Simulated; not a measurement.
**Band gap of BAs (F-43m) from density functionals to GW**

Wanted: a ladder of band gaps for BAs (F-43m), from density functionals to G0W0.

Calculated with an electronic-structure code; density functionals, hybrids and G0W0, plane waves, PAW.

**The experiments to reproduce.**

- Gap 4.12 eV: direct gap from square of absorption coefficient, average of two samples; spectroscopic ellipsometry; 300 K; bulk crystal (CVT-grown opaque bulk crystals) (“Optical properties of cubic boron arsenide”, 2019, arxiv:1911.04914).

- Gap 1.82 eV: indirect gap from Tauc plot of optical absorption; UV-visible absorption, indirect Tauc plot; 300 K; bulk crystal (three thin as-grown single crystals with the same absorption edge) (“Photoluminescence mapping and time-domain thermo-photoluminescence for rapid imaging and measurement of thermal conductivity of boron arsenide”, 2019, arxiv:1910.07149).

- Gap 2.02 eV: indirect gap from square root of absorption coefficient, average of three samples; transmission and reflection spectroscopy; 300 K; bulk crystal (CVT-grown platelets about 10 um thick) (“Optical properties of cubic boron arsenide”, 2019, arxiv:1911.04914).

Report form: the programs' logs are mostly left out.

In doubt: masses and optical values from hybrid runs of this build are listed as unsure (step 10), which bears on the screening that GW takes from such a start.

### Step 1. The starting structure

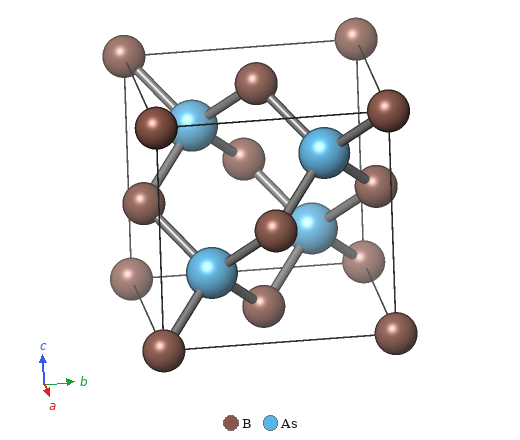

Start, viewed slightly off an axis; boron brown, arsenic blue. This picture shows the conventional cell, with its axes. Bonds to atoms that aren't drawn are left out. Some periodic images of atoms are drawn too.

The cell and positions come from the Crystallography Open Database and are kept as given unless a step says otherwise. The default PAW set here is soft_2. Its files were made with PBE.

### Step 2. LDA on the 8×8×8 mesh

This step: DFT, LDA, plane waves, PAW.

Contents of input.yaml:

```yaml
crystal:
  lattice:
    - [0.0, 2.3885, 2.3885]
    - [2.3885, 0.0, 2.3885]
    - [2.3885, 2.3885, 0.0]
  atoms:
    - { symbol: B, position: [0.0, 0.0, 0.0] }
    - { symbol: As, position: [0.25, 0.25, 0.25] }
kpoints:
  mp_grid: { grid: [8, 8, 8] }
  band_path:
    path:
      - [0.0, 0.0, 0.0]
      - [-0.5, -0.5, 0.0]
      - [-0.375, -0.375, 0.25]
      - [-0.375, 0.0, 0.375]
      - [0.0, 0.0, 0.5]
      - [-0.5, -0.25, 0.25]
      - [-0.4, -0.4, 0.0]
    npoints: 1
hamiltonian:
  xc: lda
scf:
  occupations: { method: fixed }
  n_extra_bands: 4
output:
  eigenvalues: true
```

Launch:

```
$ dft run input.yaml --threads 3 --pin off --max-ram 92160MiB --backend cuda --events-out ev --progress --plain --runs-dir out --devices 1 --max-vram 13GiB  # rebuilt from the run's record
```

It took 6.1 s on 1 × NVIDIA H100 80GB HBM3 (shared by 6 runs) with 3 threads of AMD EPYC 7R13 (Zen 3), shared host; peak memory 0.86 GiB.

Numbers from this step:

```yaml
gap: 1.129 eV
valence_top_at: Γ
conduction_bottom_at: k = (-0.400, -0.400, 0.000)
least_direct_gap: 3.253 eV
```

Over mesh and listed points the gap is 1.129 eV, from k = Γ to k = (-0.400, -0.400, 0.000). The least direct gap found is 3.253 eV, at k = Γ. On the 8×8×8 mesh alone the same run gives 1.144 eV, so that mesh misses an edge of LDA: 1.144 − 1.129 = +0.015 eV.

### Step 3. PBE on the 8×8×8 mesh

Levels along a band path and on the mesh show where this functional puts the band edges.

This step: DFT, PBE, plane waves, PAW.

Contents of input.yaml:

```yaml
crystal:
  lattice:
    - [0.0, 2.3885, 2.3885]
    - [2.3885, 0.0, 2.3885]
    - [2.3885, 2.3885, 0.0]
  atoms:
    - { symbol: B, position: [0.0, 0.0, 0.0] }
    - { symbol: As, position: [0.25, 0.25, 0.25] }
kpoints:
  mp_grid: { grid: [8, 8, 8] }
  band_path:
    path:
      - [[0.0, 0.0, 0.0], [-0.5, -0.5, 0.0], [-0.375, -0.375, 0.25]]
      - [[-0.375, 0.0, 0.375], [0.0, 0.0, 0.0], [0.0, 0.0, 0.5], [-0.5, -0.25, 0.25], [-0.5, -0.5, 0.0]]
    npoints: 10
hamiltonian:
  xc: pbe
scf:
  occupations: { method: fermi_dirac, width: 0.02 }
  n_extra_bands: 4
output:
  eigenvalues: true
  write_density: true
  write_potential: true
  elf: true
  volumetric_format: npy
```

Wall time 2.1 s (1 × NVIDIA H100 80GB HBM3 (shared by 6 runs) with 3 threads); peak memory 0.9 GiB.

This step gave:

- filled bands: 9
- gap: 1.184 eV
- valence top at: Γ
- conduction bottom at: k = (-0.400, -0.400, 0.000)
- least direct gap: 3.281 eV

Over mesh and path the gap is 1.184 eV, from k = Γ to k = (-0.400, -0.400, 0.000). The least direct gap found is 3.281 eV, at k = Γ. On the 8×8×8 mesh alone the same run gives 1.197 eV, so that mesh misses an edge of PBE: 1.197 − 1.184 = +0.013 eV. PBE against LDA: 1.184 − 1.129 = +0.055 eV, with the same mesh, files and cutoff, and both edges at the same k points.

### Step 4. PBE+SOC on the 8×8×8 mesh

This run has two-component orbitals with spin-orbit coupling.

This step: DFT, PBE with spin-orbit coupling, plane waves, PAW.

input.yaml, the sections that differ from step 3:

```yaml
kpoints:
  mp_grid: { grid: [8, 8, 8] }
  band_path:
    path:
      - [0.0, 0.0, 0.0]
      - [-0.5, -0.5, 0.0]
      - [-0.375, -0.375, 0.25]
      - [-0.375, 0.0, 0.375]
      - [0.0, 0.0, 0.5]
      - [-0.5, -0.25, 0.25]
      - [-0.4, -0.4, 0.0]
    npoints: 1
scf:
  occupations: { method: fermi_dirac, width: 0.02 }
  n_extra_bands: 8
magnetization:
  noncollinear: true
  spin_orbit: true
output:
  eigenvalues: true
# crystal, hamiltonian: as in step 3
```

Run time: 2.5 s. Hardware: 1 × NVIDIA H100 80GB HBM3 (shared by 6 runs) with 3 threads; peak memory 0.9 GiB; 4 s of CPU time.

This step gave:

```yaml
gap: 1.119 eV
valence_top_at: Γ
conduction_bottom_at: k = (-0.400, -0.400, 0.000)
least_direct_gap: 3.075 eV
```

Over mesh and listed points the gap is 1.119 eV, from k = Γ to k = (-0.400, -0.400, 0.000). The least direct gap found is 3.075 eV, at k = Γ. On the 8×8×8 mesh alone the same run gives 1.133 eV, so that mesh misses an edge of PBE+SOC: 1.133 − 1.119 = +0.014 eV. PBE+SOC against PBE: 1.119 − 1.184 = −0.065 eV, with the same mesh, set of files (read in its fully relativistic form for the spin-orbit run) and cutoff, and both edges at the same k points. The spin-orbit run sees mesh and listed points alone, so its gap is an upper bound: the coupling can move an edge off these points, the more so as this crystal has no centre of inversion, and the change over the zone, its sign included where it is small, is not known.

### Step 5. r2SCAN on the 8×8×8 mesh

r2SCAN is a meta-GGA: it depends on the kinetic-energy density as well as on the density and its gradient.

This step: DFT, r2SCAN, plane waves, PAW.

Edit input.yaml of step 4 so:

```diff
@@ -21,9 +21,6 @@
 hamiltonian:
-  xc: pbe
+  xc: r2scan
 scf:
-  occupations: { method: fermi_dirac, width: 0.02 }
-  n_extra_bands: 8
-magnetization:
-  noncollinear: true
-  spin_orbit: true
+  occupations: { method: fixed }
+  n_extra_bands: 4
 output:
```

Run time: 4.6 s. Hardware: 1 × NVIDIA H100 80GB HBM3 (shared by 6 runs) with 3 threads; peak memory 0.9 GiB.

Numbers from this step:

| Quantity | Value |
| --- | --- |
| gap | 1.370 eV |
| valence top at | Γ |
| conduction bottom at | k = (-0.400, -0.400, 0.000) |
| least direct gap | 3.442 eV |

Over mesh and listed points the gap is 1.370 eV, from k = Γ to k = (-0.400, -0.400, 0.000). The least direct gap found is 3.442 eV, at k = Γ. On the 8×8×8 mesh alone the same run gives 1.382 eV, so that mesh misses an edge of r2SCAN: 1.382 − 1.370 = +0.012 eV. r2SCAN against PBE: 1.370 − 1.184 = +0.186 eV. The runs also differ in plane-wave cutoff (420 eV and 500 eV), so how much of this comes from the functional alone is not known.

### Step 6. HSE06 on the 6×6×6 mesh

HSE06 mixes in a quarter of exact exchange at short range.

This step: DFT, HSE06, plane waves, PAW.

Edit input.yaml of step 5 so:

```diff
@@ -9,3 +9,3 @@
 kpoints:
-  mp_grid: { grid: [8, 8, 8] }
+  mp_grid: { grid: [6, 6, 6] }
   band_path:
@@ -21,3 +21,3 @@
 hamiltonian:
-  xc: r2scan
+  xc: hse06
 scf:
```

It took 7.3 s on 1 × NVIDIA H100 80GB HBM3 (shared by 6 runs) with 3 threads; peak memory 1.1 GiB.

This step gave:

| Property | Result |
| --- | --- |
| gap | 1.829 eV |
| valence top at | Γ |
| conduction bottom at | k = (-0.400, -0.400, 0.000) |
| least direct gap | 4.118 eV |
| exact-exchange fraction | 0.25 |

Over mesh and listed points the gap is 1.829 eV, from k = Γ to k = (-0.400, -0.400, 0.000). The least direct gap found is 4.118 eV, at k = Γ. On the 6×6×6 mesh alone the same run gives 1.938 eV, so that mesh misses an edge of HSE06: 1.938 − 1.829 = +0.109 eV. HSE06 against PBE: 1.829 − 1.184 = +0.645 eV. The runs also differ in mesh (8×8×8 and 6×6×6), so how much of this comes from the functional alone is not known.

### Step 7. PBE0 on the 6×6×6 mesh

PBE0 mixes in a quarter of exact exchange at all distances.

This step: DFT, PBE0, plane waves, PAW.

Edit input.yaml of step 6 so:

```diff
@@ -21,3 +21,3 @@
 hamiltonian:
-  xc: hse06
+  xc: pbe0
 scf:
```

Wall time 12 s (1 × NVIDIA H100 80GB HBM3 (shared by 6 runs) with 3 threads); peak memory 1.1 GiB; 12 s of CPU time.

Numbers from this step:

```yaml
gap: 2.508 eV
valence_top_at: Γ
conduction_bottom_at: k = (-0.400, -0.400, 0.000)
least_direct_gap: 4.792 eV
exact_exchange_fraction: 0.25
```

Over mesh and listed points the gap is 2.508 eV, from k = Γ to k = (-0.400, -0.400, 0.000). The least direct gap found is 4.792 eV, at k = Γ. On the 6×6×6 mesh alone the same run gives 2.612 eV, so that mesh misses an edge of PBE0: 2.612 − 2.508 = +0.104 eV. PBE0 against HSE06: 2.508 − 1.829 = +0.679 eV, with the same mesh, files and cutoff, and both edges at the same k points.

### Step 8. DDH-PBE0 on the 6×6×6 mesh

The input asks for a share of exact exchange of one over the crystal's ε∞, which the program works out first.

This step: DFT, dielectric-dependent PBE0 (fraction 1/eps_inf of PBE), plane waves, PAW.

Edit input.yaml of step 7 so:

```diff
@@ -8,2 +8,3 @@
     - { symbol: As, position: [0.25, 0.25, 0.25] }
+  host: atoms
 kpoints:
@@ -21,3 +22,6 @@
 hamiltonian:
-  xc: pbe0
+  xc:
+    exchange: pbe
+    correlation: pbe
+    exx: { coeff: inverse_dielectric }
 scf:
```

Run time: 22 s. Hardware: 1 × NVIDIA H100 80GB HBM3 (shared by 6 runs) with 3 threads; peak memory 1.2 GiB.

This step gave:

* gap: 1.714 eV
* valence top at: Γ
* conduction bottom at: k = (-0.400, -0.400, 0.000)
* least direct gap: 3.886 eV
* exact-exchange fraction: 0.1023

Over mesh and listed points the gap is 1.714 eV, from k = Γ to k = (-0.400, -0.400, 0.000). The least direct gap found is 3.886 eV, at k = Γ. On the 6×6×6 mesh alone the same run gives 1.814 eV, so that mesh misses an edge of DDH-PBE0: 1.814 − 1.714 = +0.100 eV. DDH-PBE0 against PBE0: 1.714 − 2.508 = −0.794 eV, with the same mesh, files and cutoff, and both edges at the same k points.

### Step 9. G0W0@PBE, 6×6×6 mesh, 175 empty bands, screening to 200 eV

G0W0 replaces the xc potential by a self-energy built once from the orbitals of the start. Levels are corrected in the window of bands that the input names, at points of the mesh.

This step: G0W0 on PBE, plane waves, PAW.

Contents of input.yaml:

```yaml
crystal:
  lattice:
    - [0.0, 2.3885, 2.3885]
    - [2.3885, 0.0, 2.3885]
    - [2.3885, 2.3885, 0.0]
  atoms:
    - { symbol: B, position: [0.0, 0.0, 0.0] }
    - { symbol: As, position: [0.25, 0.25, 0.25] }
kpoints:
  mp_grid: { grid: [6, 6, 6] }
hamiltonian:
  xc: pbe
scf:
  occupations: { method: fixed }
gw:
  n_empty_bands: 175
  ecut_chi: 200.0
  qp_bands: [v2, c2]
  qp_kpoints: band_edges
  screening: { model: contour_deformation }
```

Run time: 6.3 s. Hardware: 1 × NVIDIA H100 80GB HBM3 (shared by 6 runs) with 3 threads; peak memory 1.1 GiB.

This step gave:

```yaml
bands_summed: 184
rpa_eps_infinity_on_this_mesh_eigenvalues: 10.58, 10.58, 10.58
plane_waves_in_the_screening_matrix: 169
g0w0_gap_over_the_corrected_points: 1.943 eV
k_of_the_valence_top: 0, 0, 0
k_of_the_conduction_bottom: 0, 0.3333, 0.3333
starting_gap_on_the_mesh: 1.281 eV
z_at_the_valence_top: 0.7936
z_at_the_conduction_bottom: 0.8040
least_direct_g0w0_gap_over_the_corrected_points: 4.112 eV
```

Over 7 of 16 irreducible mesh points the G0W0 gap is 1.943 eV, from k = Γ to k = (0.000, 0.333, 0.333). The PBE gap of this run on the mesh is 1.281 eV. The two states that bound the G0W0 gap lie that far apart at the start, so the correction of the gap is 1.943 − 1.281 = +0.662 eV.

### Step 10. G0W0@HSE06, 6×6×6 mesh, 81 empty bands, screening to 120 eV

This step: G0W0 on HSE06, plane waves, PAW.

Edit input.yaml of step 9 so:

```diff
@@ -11,3 +11,3 @@
 hamiltonian:
-  xc: pbe
+  xc: hse06
 scf:
@@ -15,4 +15,4 @@
 gw:
-  n_empty_bands: 175
-  ecut_chi: 200.0
+  n_empty_bands: 81
+  ecut_chi: 120
   qp_bands: [v2, c2]
```

Wall time 12 s (1 × NVIDIA H100 80GB HBM3 (shared by 6 runs) with 3 threads); peak memory 1.3 GiB; 19 s of CPU time.

Numbers from this step:

```yaml
bands_summed: 90
rpa_eps_infinity_on_this_mesh_eigenvalues: 8.391, 8.391, 8.391
plane_waves_in_the_screening_matrix: 65
g0w0_gap_over_the_corrected_points: 2.140 eV
k_of_the_valence_top: 0, 0, 0
k_of_the_conduction_bottom: 0, 0.3333, 0.3333
starting_gap_on_the_mesh: 1.938 eV
z_at_the_valence_top: 0.8149
z_at_the_conduction_bottom: 0.8236
least_direct_g0w0_gap_over_the_corrected_points: 4.406 eV
```

Over 7 of 16 irreducible mesh points the G0W0 gap is 2.140 eV, from k = Γ to k = (0.000, 0.333, 0.333). The HSE06 gap of this run on the mesh is 1.938 eV. The two states that bound the G0W0 gap lie that far apart at the start, so the correction of the gap is 2.140 − 1.938 = +0.202 eV. G0W0@HSE06 against G0W0@PBE with 90 bands (a further run, in the table below): 2.140 − 1.872 = +0.268 eV, with the same mesh, files and cutoffs, and both edges at the same k points.

### Step 11. G0W0@LDA, 6×6×6 mesh, 81 empty bands, screening to 120 eV

This step: G0W0 on LDA, plane waves, PAW.

Edit input.yaml of step 10 so:

```diff
@@ -11,3 +11,3 @@
 hamiltonian:
-  xc: hse06
+  xc: lda
 scf:
```

It took 10 s on 1 × NVIDIA H100 80GB HBM3 (shared by 6 runs) with 3 threads; peak memory 1 GiB.

This step gave:

```yaml
bands_summed: 90
rpa_eps_infinity_on_this_mesh_eigenvalues: 10.76, 10.76, 10.76
plane_waves_in_the_screening_matrix: 65
g0w0_gap_over_the_corrected_points: 1.853 eV
k_of_the_valence_top: 0, 0, 0
k_of_the_conduction_bottom: 0, 0.3333, 0.3333
starting_gap_on_the_mesh: 1.228 eV
z_at_the_valence_top: 0.7934
z_at_the_conduction_bottom: 0.8034
least_direct_g0w0_gap_over_the_corrected_points: 4.066 eV
```

Over 7 of 16 irreducible mesh points the G0W0 gap is 1.853 eV, from k = Γ to k = (0.000, 0.333, 0.333). The LDA gap of this run on the mesh is 1.228 eV. The two states that bound the G0W0 gap lie that far apart at the start, so the correction of the gap is 1.853 − 1.228 = +0.625 eV. G0W0@LDA against G0W0@HSE06 with 90 bands: 1.853 − 2.140 = −0.287 eV, with the same mesh, files and cutoffs, and both edges at the same k points.

[end of part 1 of 2]

[Paths, hosts, dates, memory and timing lines, banners, echoed tables and standing remarks are left out of the program output.]

[Logs are printed without paths, hosts, clocks, repeated set-up lines and the standing remarks that a program may print on its own settings, such as how far it seeks lower states.]

[Runs of the session that timed out or met a known fault of the program may be left out.]

[Cells called generated may have been cut or substituted from an entry of the Crystallography Open Database or the Materials Project.]

[Hosts, paths, dates, database ids (printed as entryN), source tags and the programs' standing remarks are cut or masked in the printed files.]

[Where an RPA ε∞ is given, it is that of the G0W0 mesh and is not shown converged in it. Names of k-points follow the symmetry that the program found, which can be lower than the space group named. Band edges on a path are those of the sampled points; other points can move an edge, and change direct to indirect where valleys lie close.]

[Hybrid gaps are those of their k-mesh and are not shown converged in it.]
